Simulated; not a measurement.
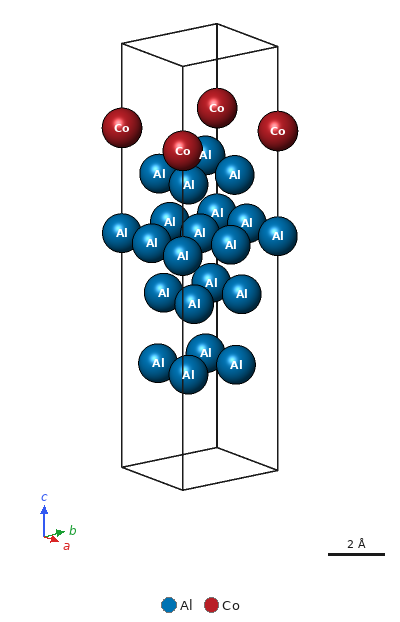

The structure (spheres-only view of the cell of the calculation, with the vacuum cut short, seen slightly off an axis). An atom can appear more than once, as a periodic image.

**Al16Co: single-point calculation (part 1 of 3)**

Al16Co (slab, 17 atoms in the cell), computed with DFT, r2SCAN, dispersion d3bj, plane waves, PAW, spin-polarised.

The structure derives from an entry of the Crystallography Open Database. Figures and captions count atoms from 1; the log counts them from 0 in places.

## Input
```yaml
crystal:
  lattice:
    - [5.6324246406, 0.0, 0.0]
    - [-2.8162123203, 4.8778228237, 0.0]
    - [0.0, 0.0, 25.8982831921]
  atoms:
    - { symbol: Al, position: [0.3333333333, 0.1666666667, 0.3282070837] }
    - { symbol: Al, position: [0.3333333333, 0.6666666667, 0.3282070837] }
    - { symbol: Al, position: [0.8333333333, 0.1666666667, 0.3282070837] }
    - { symbol: Al, position: [0.8333333333, 0.6666666667, 0.3282070837] }
    - { symbol: Al, position: [0.6666666667, 0.3333333333, 0.4169939626] }
    - { symbol: Al, position: [0.6666666667, 0.8333333333, 0.4169939626] }
    - { symbol: Al, position: [0.1666666667, 0.3333333333, 0.4169939626] }
    - { symbol: Al, position: [0.1666666667, 0.8333333333, 0.4169939626] }
    - { symbol: Al, position: [0.0046540028, 0.5023282806, 0.5063988366] }
    - { symbol: Al, position: [-3.06731e-05, -1.54034e-05, 0.5044289404] }
    - { symbol: Al, position: [0.497779052, 0.5024632832, 0.506308703] }
    - { symbol: Al, position: [0.4977776945, -0.0046843887, 0.5063077862] }
    - { symbol: Al, position: [0.3322454364, 0.6661145026, 0.6054796049] }
    - { symbol: Al, position: [0.3437499142, 0.1718702176, 0.594044749] }
    - { symbol: Al, position: [0.8277282584, 0.6564488815, 0.5942939731] }
    - { symbol: Al, position: [0.8277221621, 0.1712759732, 0.5942915061] }
    - { symbol: Co, position: [0.0012901839, 0.0006552771, 0.6518787683], spin: 3.0 }
kpoints:
  mp_grid: { grid: [6, 6, 1] }
hamiltonian:
  xc: r2scan
  dispersion: d3bj
scf:
  occupations: { method: gaussian, width: 0.1 }
  n_extra_bands: 32
output:
  forces: true
  eigenvalues: true
magnetization:
  spin_polarized: true
efield:
  axis: 3
  dipole_correction: true
  ramp_width: 0.04
```

Launched with:
```bash
dft run input.yaml --threads 4 --pin off --max-ram 10240MiB --backend cpu --events-out ev --progress --plain --runs-dir out
```

## Output
```
Warning: at least one further symmetry operation maps every atom of the structure, as the run holds it, onto an atom to within 2.05e-5 (fractional), and is not used: no operation is sought that the atoms, as the run holds them, miss by more than 2.00e-5, twice crystal.symmetry.tolerance (1.0e-5). The run uses 1 unitary operations. The run imposes no operation that its atoms and lattice do not hold. Figures that only the operations left out would make equal are not made equal, and some can differ by far more than the structure misses those operations by: interpolated phonon frequencies and what the tetrahedron methods give by atom among them (crystal.symmetry.tolerance lists what is known). If the more symmetric structure is meant (of a frozen-density pass: in the run whose state it reads), write the positions to more decimals or symmetrise them. If the atoms are displaced on purpose, the operation is rightly left out
Warning: the engine holds no damping parameters fitted to this dispersion correction and functional, so the run takes those fitted to r2scan beside the three-body term, which d3bj leaves out (hamiltonian.dispersion, under Limitations)
scf.n_extra_bands = 32 over 33 filled bands (N_el = 65.0): the run solves 65 bands
Engine: dft, x86_64-unknown-linux-gnu
Pseudopotentials: kind: paw
Pseudopotential: Al, paw, valence charge 3, recommended cutoff 500 eV (meta_gga), Al.paw
Pseudopotential: Co, paw, valence charge 17, recommended cutoff 500 eV (meta_gga), Co.paw
Functional definition: r2SCAN
  parameter k0 = 0.174
  parameter k1 = 0.065
  parameter a1 = 4.9479
  exchange = r2scan_x(k0 = k0, k1 = k1, a1 = a1)
  correlation = r2scan_c
Crystal: 17 atoms, lattice volume = 711.529 Å³
Basis set: ecut = 500 eV, 18077 PW (Γ), exchange–correlation on 180×180×768 points (64 copies of the dense FFT grid, shifted against one another)
Bands: 65, of which v1, the nominal top of the filled ones, is band 33 counted from 1 (32 counted from 0)
Symmetry: 1 space group operations
k-points: 20 of 36 (time reversal used)
Non-local potential: Al, projectors of the file, l = 0: 2, l = 1: 2, l = 2: 1
Non-local potential: Co, projectors of the file, l = 0: 3, l = 1: 2, l = 2: 3, l = 3: 1
PAW form: soft (Blöchl's): semilocal exchange-correlation on the pseudo side does not see the compensation charge
PAW frozen core: Al, regenerated for the run's functional (the file was generated under x = pbe(κ = 0.804, μ = 0.2195149727645171), c = pbe(β = 0.06672455060314922))
PAW frozen core: Co, regenerated for the run's functional (the file was generated under x = pbe(κ = 0.804, μ = 0.2195149727645171), c = pbe(β = 0.06672455060314922))
PAW one-centre angular grid: Al, 302 points (default); XC on 160 Gauss nodes
PAW one-centre angular grid: Co, 590 points (default); XC on 160 Gauss nodes
Initial density: superposition of atomic densities (neutral atoms: chi_scale 0, normalization atom)
Starting moments: Σ|m| = 3 μB on 1 of 17 sites
Initial wavefunctions: pseudopotential atomic-orbital guess
Functional: x = r2scan, c = r2scan; τ floored in thin density (d = 2e-4 eV/Å³)
```

The run behind this (17 atoms in its input) needed 1.8 min (wall time) on 4 threads of Intel Xeon 6975P-C (Granite Rapids), with a peak memory of 3.9 GiB. The host was shared, and the program was a development build.
